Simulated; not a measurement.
# In2O3 (R-3c): V_O, q = 0, part 2 of 2

One charge state (0) of a vacancy in In2O3 (R-3c), run in a cell of 80 host atoms with 1 O taken out.

Plane-wave PAW DFT, r2SCAN and PBEsol; relaxation and single points of a defect supercell.

So far: The structure; Relaxing the atoms, r2SCAN.

### Step 3. Single point on the relaxed structure

Level of this step: plane-wave PAW DFT, r2SCAN; single point of a neutral defect supercell on the structure relaxed with r2SCAN; PAW set soft_1.

Defect states can disperse in a cell of this size, so the energy is taken again at a 2×2×2 shifted mesh, on the relaxed structure. This run also reports how far each state near the gap is spread.

The sampling is now a 2×2×2 shifted mesh.

q0.point/input.yaml reads:

```yaml
crystal:
  checkpoint: "../q0.relax.run"
  host: checkpoint
basis:
  ecutwfc: 500
  xc_grid: 2
hamiltonian:
  xc: r2scan
  pseudopotentials: { kind: paw, paw: { folder: soft_1 } }
kpoints:
  mp_grid: { grid: [2, 2, 2], shift: [0.5, 0.5, 0.5] }
scf:
  occupations: { method: fermi_dirac, width: 0.01 }
  max_iter: 80
output:
  forces: true
  eigenvalues: true
  charged_corrections:
    epsilon: [5.22, 5.22, 4.98]
    static_epsilon: [12.14, 12.14, 15.15]
    defect_position: [0.523294, 0.375, 0.726706]
  eigenstates: { localisation: true }
  populations: true
  band_densities: [{ bands: [v1, v1] }, { bands: [c1, c1] }]
  write_density: true
  write_potential: true
  volumetric_format: npy
checkpoint:
  read: "../q0.relax.run"
  write: "../q0.point.run"
  compress: false
  write_wavefunctions: false
  write_every: 100000
```

The run is started by

```bash
$ dft run input.yaml --threads 8 --pin off --max-ram 15073MiB --backend cpu --events-out ev --progress --plain --runs-dir out
```

Numbers of over 12 decimals in the logs are rounded to 6 here.

Output:

```text
[...]
crystal.checkpoint: the structure is that of <dir>, a `relax` run, at its step 4: its result, under r2scan at a charge of 0 e; 79 atoms read, 0 with a starting moment; crystal.structure_sha256 for this input is
[...]
Crystal: 79 atoms, lattice volume = 1020.616 Å³
Basis set: ecut = 500 eV, 25859 PW (Γ), exchange–correlation on 180×180×180 points (8 copies of the dense FFT grid, shifted against one another)
Bands: 428, of which v1, the nominal top of the filled ones, is band 349 counted from 1 (348 counted from 0)
Symmetry: 1 space group operations
[...]
k-points: 4 of 8 (time reversal used)
[...]
Stability of the state it starts from, as read at its close in the unpolarized treatment: not read negative (Ritz values of 1 − χ₀K, real part plus size of imaginary part, from 1.0 to 1.1, by its mixing steps under no symmetry)
[...]
SCF iter   9: F=-206323.162230 eV  HF=-206323.162230 eV  |F-HF|=3.32e-9  |Δ(HF+E_count)|=   4.83e-8  Δρ=1.90e-6  dr2=3.54e-8  dr2_τ=3.38e-9  ethr=1.43e-11  ⟨swp⟩=12.5  Hψ=11927  notcnv=0
SCF 1 converged in 9 iterations: F = -206323.162230 eV  dr2 = 3.54e-8
[...]
SCF converged after 9 iterations
Free energy (F): -206323.162230 eV
[...]
Internal energy: -206323.162230 eV  (E = F + TS)
E sigma→0 (E₀):  -206323.162230 eV
Fermi energy:    11.072699 eV
[...]
--- Forces (eV/Å), atoms counted from 1 ---
  atom   1  In     0.00097452     0.00962767    -0.00973084
  atom   2  In     0.07488558    -0.06881462     0.14342609
  [... 3 atoms left out ...]
  atom   6  O     -0.01853818    -0.25783275    -0.00270351
  [... 4 atoms left out ...]
  atom  11  In     0.19031089     0.27043074     0.25673752
  atom  12  In     0.14278278     0.29746777    -0.25622798
  [... 5 atoms left out ...]
  atom  18  O      0.09318831    -0.14185555    -0.26338814
  atom  19  O     -0.14931560     0.02857185    -0.16111827
  [... 17 atoms left out ...]
  atom  37  O     -0.21285133    -0.14350037     0.00204702
  atom  38  O     -0.16685993     0.01088182     0.26191863
  [... 14 atoms left out ...]
  atom  53  In    -0.65092682     0.00320176     0.37623941
  [... 5 atoms left out ...]
  atom  59  O      0.09664308    -0.11571572     0.16146405
  [... 13 atoms left out ...]
  atom  73  In     0.32734367    -0.56116743    -0.37642391
  [... 6 atoms left out ...]
  max |Σ_I F_I| component: 2.65e-4 eV/Å
--- Band table (eV) ---
[...]
[... further k-points left out ...]
--- Löwdin populations: 79 sites ---
  site symbol       q [e]
     0     In     11.7498
     1     In     11.7463
  [... 3 atoms left out ...]
     5      O      6.7807
  [... 4 atoms left out ...]
    10     In     11.8181
    11     In     11.8184
  [... 5 atoms left out ...]
    17      O      6.7766
    18      O      6.7846
  [... 17 atoms left out ...]
    36      O      6.7807
    37      O      6.7766
  [... 14 atoms left out ...]
    52     In     11.9589
  [... 5 atoms left out ...]
    58      O      6.7846
  [... 13 atoms left out ...]
    72     In     11.9599
  [... 6 atoms left out ...]
  spilling = 0.003680 (of n_electrons = 698.000000)
--- Band densities, each state counted as filled ---
  window                                       electrons  max residual (eV)  cut levels
  bands: [v1, v1]                               2.000000             1.7e-9           0
  bands: [c1, c1]                               2.000000             2.2e-4           0
```

Wall time 2.2 min (8 threads of Arm Neoverse V2, shared host); peak memory 9.6 GiB; 17 min of CPU time.

Under r2SCAN at a 2×2×2 shifted mesh the largest force component on this structure is 0.65 eV/Å, so it isn't at rest in these settings.

States next to the filling edge at the first k-point, on the run's own zero (eigenstates.tsv). The participation number counts the atoms that a state is spread over, of 79; bands count from 0.

```
spin  band  energy (eV)  occupation  participation  largest share on  share
both   343        8.319        2.00           38.5               O55   0.05
both   344        8.334        2.00           43.8               O25   0.05
both   345        8.355        2.00           35.8                O8   0.05
both   346        8.360        2.00           48.5               O58   0.04
both   347        8.371        2.00           33.3               O66   0.07
both   348       10.108        2.00           36.0              In73   0.09
both   349       11.487        0.00           30.7              In73   0.10
both   350       12.565        0.00           68.0              In73   0.04
both   351       13.145        0.00           16.1              In53   0.16
both   352       13.315        0.00           28.5              In12   0.09
both   353       13.757        0.00           54.0              In11   0.04
```

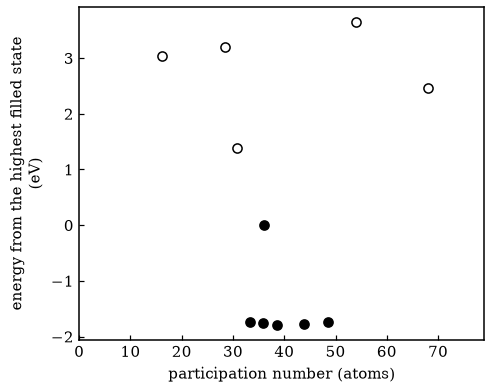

States next to the filling edge at the first k-point: energy against spread. Filled marks are occupied, open marks empty.

Under r2SCAN at the first k-point of a 2×2×2 shifted mesh, the highest filled state is spread over 36 of 79 atoms, and the lowest empty one, 1.38 eV above it, is spread over 31 of 79 atoms.

Löwdin populations of the atoms near the centre, and their excess over far atoms of the same element, which can also hold differences between inequivalent host sites (the log counts sites from 0):

```
atom  distance from the centre (Å)  electrons  excess
In73                          2.14     11.960   0.210
In53                          2.14     11.959   0.209
In12                          2.36     11.818   0.068
In11                          2.36     11.818   0.068
 O37                          2.75      6.781  -0.005
  O6                          2.75      6.781  -0.005
 O38                          2.91      6.777  -0.009
 O18                          2.91      6.777  -0.009
```

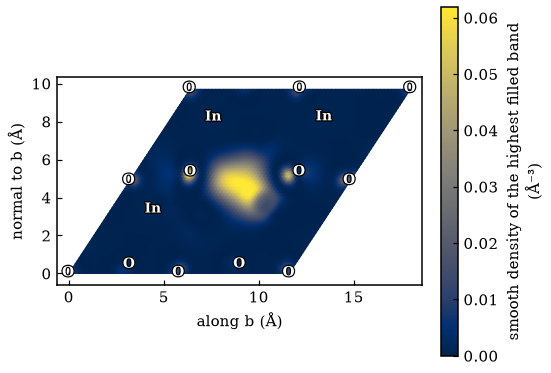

Smooth density of the highest filled band in the bc plane at fractional x = 0.523, through the centre, with atoms of O and In within 0.45 Å of it.

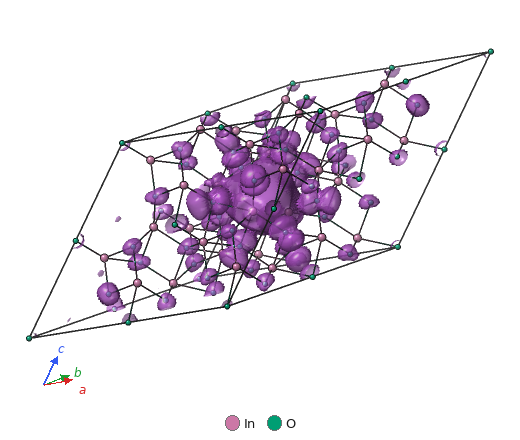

Surface of smooth density of the highest filled band = 0.0041 Å⁻³, which holds about 70 % of the integral of its size. Bonds to atoms that aren't drawn are left out.

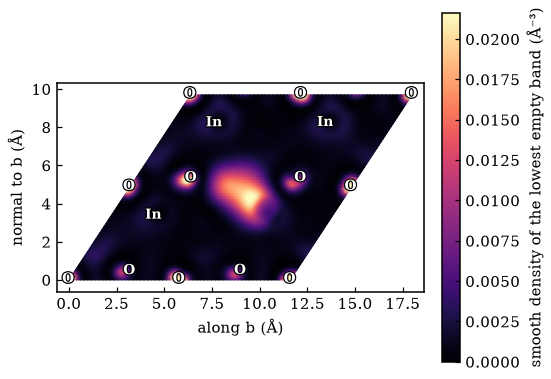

Smooth density of the lowest empty band in the bc plane at fractional x = 0.523, through the centre, with atoms of O and In within 0.45 Å of it.

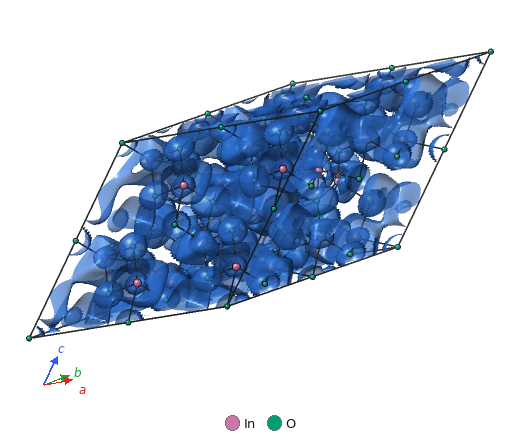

Surface of smooth density of the lowest empty band = 0.0017 Å⁻³, which holds about 70 % of the integral of its size. Bonds to atoms that aren't drawn are left out.

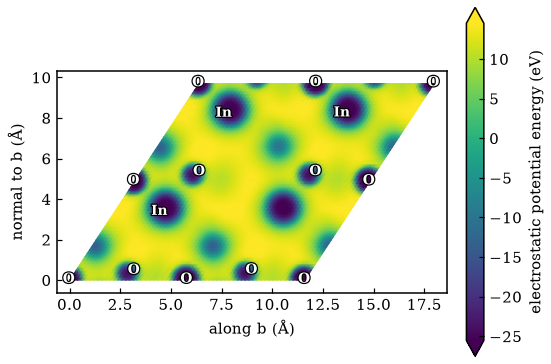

Electrostatic potential energy in the bc plane at fractional x = 0.523, through the centre, with atoms of O and In within 0.45 Å of it. With pseudopotentials it is smooth inside the atoms' cores, unlike the true potential.

### Step 4. Single point, PBEsol

PBEsol on the same structure is run to see how far the result rests on the functional, though not on the errors that semilocal functionals share; the sampling changes too, to one point at (¼, ¼, ¼), so differences hold both changes.

The sampling is now one point at (¼, ¼, ¼).

q0.pbesol/input.yaml reads:

```yaml
crystal:
  checkpoint: "../q0.relax.run"
  host: checkpoint
basis:
  ecutwfc: 420
  xc_grid: 2
hamiltonian:
  xc: pbesol
  pseudopotentials: { kind: paw, paw: { folder: soft_1 }, xc_functional: pbe }
kpoints:
  mp_grid: { grid: [1, 1, 1], shift: [0.25, 0.25, 0.25] }
scf:
  occupations: { method: fermi_dirac, width: 0.01 }
  max_iter: 80
output:
  forces: true
  eigenvalues: true
  charged_corrections:
    epsilon: [5.22, 5.22, 4.98]
    static_epsilon: [12.14, 12.14, 15.15]
    defect_position: [0.523294, 0.375, 0.726706]
checkpoint:
  write: "../q0.pbesol.run"
  compress: false
  write_wavefunctions: false
  write_every: 100000
```

Output:

```text
[...]
Crystal: 79 atoms, lattice volume = 1020.616 Å³
Basis set: ecut = 420 eV, 20049 PW (Γ), exchange–correlation on 160×160×160 points (8 copies of the dense FFT grid, shifted against one another)
Bands: 428, of which v1, the nominal top of the filled ones, is band 349 counted from 1 (348 counted from 0)
Symmetry: 1 space group operations
[...]
k-points: 1
[...]
SCF iter   1: F=—  HF=-203188.176669 eV  |F-HF|=—  |Δ(HF+E_count)|=         —  Δρ=6.15e-2  dr2=2.50e1  ethr=3.10e-3  ⟨swp⟩=6.0  Hψ=1599  notcnv=0  defer=3
[...]
SCF iter   4: F=—  HF=-203181.110294 eV  |F-HF|=—  |Δ(HF+E_count)|=   7.50e-3  Δρ=1.29e-3  dr2=2.09e-2  ethr=3.38e-5  ⟨swp⟩=3.0  Hψ=701  notcnv=0  defer=52
[...]
E sigma→0 (E₀):  -203181.122370 eV
Fermi energy:    10.443672 eV
[...]
--- Forces (eV/Å), atoms counted from 1 ---
  atom   1  In     0.00427968     0.00189951    -0.00675271
  atom   2  In    -0.04832294     0.03563509    -0.06357445
  [... 3 atoms left out ...]
  atom   6  O     -0.01031640     0.13414501     0.00972813
  [... 4 atoms left out ...]
  atom  11  In    -0.09098251    -0.12517187    -0.12115712
  atom  12  In    -0.05931836    -0.14507028     0.12183377
  [... 5 atoms left out ...]
  atom  18  O     -0.02261523     0.12609952     0.14004198
  atom  19  O      0.03606335    -0.01027702     0.08443147
  [... 17 atoms left out ...]
  atom  37  O      0.12254323     0.05990363    -0.00985472
  atom  38  O      0.12360735     0.04461636    -0.14254222
  [... 14 atoms left out ...]
  atom  53  In     0.32692897    -0.01943215    -0.19983004
  [... 5 atoms left out ...]
  atom  59  O     -0.02998423     0.02578145    -0.08426278
  [... 13 atoms left out ...]
  atom  73  In    -0.18163011     0.27635604     0.20067751
  [... 6 atoms left out ...]
  max |Σ_I F_I| component: 8.54e-6 eV/Å
--- Band table (eV) ---
[...]
[key lines of the parts left out:]
SCF converged after 9 iterations
Free energy (F): -203181.122370 eV
```

Run time: 18 s. Hardware: 8 threads; peak memory 2.4 GiB; 2.3 min of CPU time.

Under PBEsol at one point at (¼, ¼, ¼) the largest force component on this structure is 0.33 eV/Å, so it isn't at rest in these settings. Filled and empty levels lie 1.32 eV apart, against 1.39 eV under r2SCAN at the same k-points.

From the caveats of place-levels on the r2SCAN run of this state at a 2×2×2 shifted mesh, each cut to its opening words:

- charge 0: a band-filling correction moves a carrier to the host's band edge, which changes its energy by -0.166 eV

### Step 5. Results

| Item | Value |
| --- | --- |
| charge | 0 |
| total moment | none, the run has no spin polarisation |
| energy gained in the first finished relaxation of this state as set up | 1.38 eV, from the randomly displaced start |
| largest displacement from the ideal sites (r2SCAN) | 0.10 Å |
| atoms nearest to the centre (r2SCAN) | In 2.14, In 2.14, In 2.36, In 2.36, O 2.75, O 2.75 Å |
| highest filled state at the first k-point | spread over 36 of 79 atoms |
| lowest empty state at the first k-point | 1.38 eV above it, spread over 31 of 79 atoms |

In words: At charge 0 the cell relaxes by 1.38 eV from its start (a figure that depends in part on that start) in its first finished relaxation; after the last one (r2SCAN) atoms stand up to 0.10 Å from the ideal sites; at the first k-point the highest filled state is spread over 36 of 79 atoms and the lowest empty one lies 1.38 eV above it. place-levels (r2SCAN) holds charge 0 at 0 μB, and puts (+1/0) at 1.84 eV (with band filling) (no change of the lowest state) and (0/−1) at 1.81 eV (with band filling) (no change of the lowest state) above the valence top, with a gap of 1.80 eV. The energy fell by 1.377 eV from the randomly displaced start; against the sites as typed, In11 ends farthest off, by 0.10 Å, once the mean shift is taken out. Under r2SCAN at a 2×2×2 shifted mesh the largest force component on this structure is 0.65 eV/Å, so it isn't at rest in these settings. Under r2SCAN at a 2×2×2 shifted mesh, the place-levels run that reads this state adds a band-filling term of -0.17 eV, which it does where it finds carriers beyond a band edge of the host. What this leaves open: r2SCAN makes the gap too small and tends to spread out bound carriers; spin–orbit coupling, which can matter with heavy atoms, is left out; force components of up to 0.65 eV/Å remain in a run at the final settings.

[Logs are printed without paths, hosts, clocks, repeated set-up lines and the standing remarks that a program may print on its own settings, such as how far it seeks lower states.]

[Hosts, paths, dates, database ids (printed as entryN), source tags and the programs' standing remarks are cut or masked in the printed files.]

[A defect's name tells the site on which it was built; relaxed atoms can leave that site.]

[For some hosts the program warned that the k-mesh of the response run may be too coarse for force constants and the static dielectric constant; such warnings are not shown here.]
